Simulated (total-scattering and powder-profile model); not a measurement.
# From a cluster to a crystal: scattering by CdAg

CdAg (space group Amm2, No. 38); a = 4.760 Å, b = 2.951 Å and c = 5.400 Å (computed by DFT). The scattering of X-rays by spheres cut from this crystal, 1, 2.4 and 3 nm across, was summed over all pairs of atoms (Debye's formula). The particles keep the crystal's positions; real surfaces would relax.

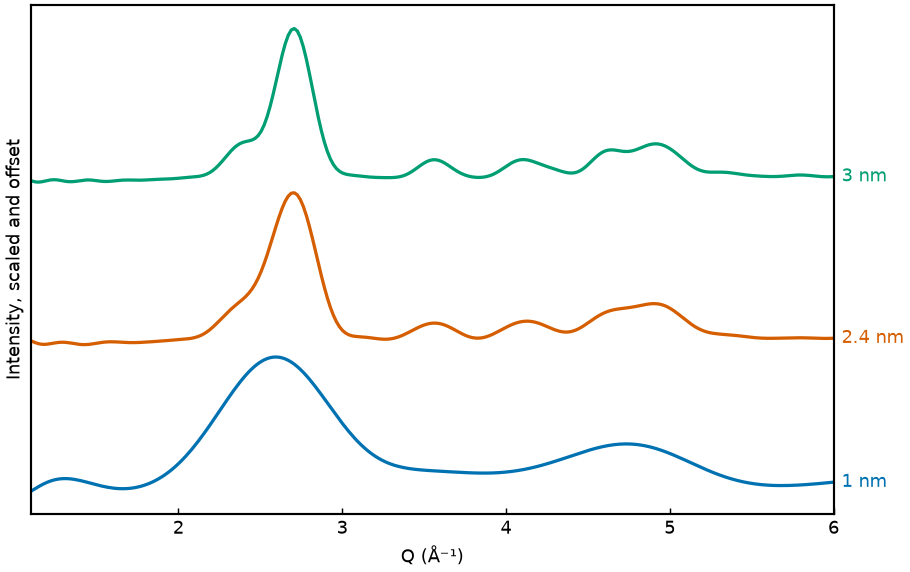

The strongest peak of the largest particle stands at 2.71 Å⁻¹. Its width at half height, counted from the valleys beside it, shrinks from 0.34 Å⁻¹ at 2.4 nm to 0.27 Å⁻¹ at 3 nm. A sphere of diameter D gives peaks about 7/D wide, 0.23 Å⁻¹ for 3 nm. The smallest particle has only 21 atoms, the largest 755. With so few, the lines of the crystal become broad humps. Cut out around one atom, the smallest sphere doesn't have the crystal's composition either: it holds 9 Cd and 12 Ag atoms. The structure is taken as given: this run doesn't tell whether it is the form that the compound takes at room conditions.

Measured cost of a run of the study that this comes from (pymatgen, X-ray powder pattern, CdAg): 1.4 s on 1 thread of Arm Neoverse V1, shared host.
